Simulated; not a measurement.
Ta

Input file:

```
crystal:
  lattice:
    - [2.9003720726, 0.0, 0.0]
    - [-1.4501860363, 2.5117958953, 0.0]
    - [0.0, 0.0, 5.166274]
  atoms:
    - { symbol: Ta, position: [0.3333333333, 0.6666666667, 0.25] }
    - { symbol: Ta, position: [0.6666666667, 0.3333333333, 0.75] }
hamiltonian:
  xc: pbe
  pseudopotentials: { kind: paw }
kpoints:
  mp_grid: { grid: [11, 11, 5] }
  band_path:
    path:
      - [[0.0, 0.0, 0.0], [0.5, 0.0, 0.0], [0.3333333333, 0.3333333333, 0.0], [0.0, 0.0, 0.0], [0.0, 0.0, 0.5], [0.5, 0.0, 0.5], [0.3333333333, 0.3333333333, 0.5], [0.0, 0.0, 0.5]]
      - [[0.5, 0.0, 0.5], [0.5, 0.0, 0.0]]
      - [[0.3333333333, 0.3333333333, 0.0], [0.3333333333, 0.3333333333, 0.5]]
    npoints: 14
scf:
  occupations: { method: fermi_dirac, width: 0.05 }
  n_extra_bands: 6
output:
  forces: true
  stress: true
  eigenvalues: true
  fatbands: false
  write_density: true
  write_potential: true
  elf: true
  volumetric_format: npy
```

Run with:

```sh
dft run input.yaml --threads 2 --pin off --max-ram 5632MiB --backend cpu --events-out ev --progress --plain --runs-dir out
```

Below, planes, directions and counts refer to the conventional cell (a = 2.90 Å, b = 2.90 Å, c = 5.17 Å, α = 90.00°, β = 90.00°, γ = 120.00°).

Space group P6₃/mmc; a structure from a database of computed crystals, not necessarily the ambient phase.

Method: Kohn-Sham DFT of a periodic cell, PBE, built-in PAW.

### What will maps of the valence pseudo-density and electron localisation function show?

Ta–Ta (2.90 Å): the density is about 0.3 e/Å³ at the midpoint; the ELF is about 0.30 at the midpoint.

### Does the calculation make it a metal, or give it a gap?

It is metallic or semimetallic at this level of theory: no gap opens.

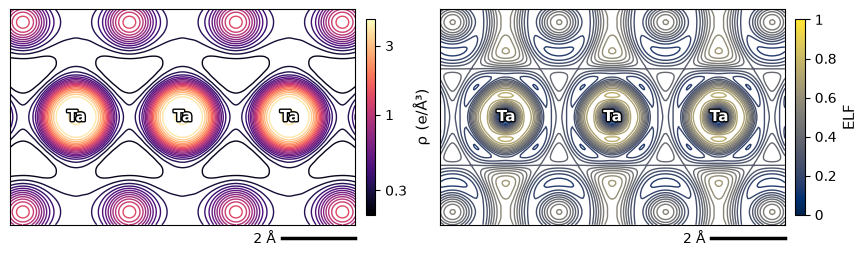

Computed valence pseudo-density and electron localisation function on the (010) plane of the conventional cell, in this order. Atoms just off the plane (Ta, 0.8 Å away) can leave unmarked features too.

The PBE band structure behind this (2 atoms in its input) took 1.6 s (wall time) on 2 threads of Arm Neoverse V2, with a peak memory of 0.33 GiB. The host was shared, so the time is rough. The program was a development build.
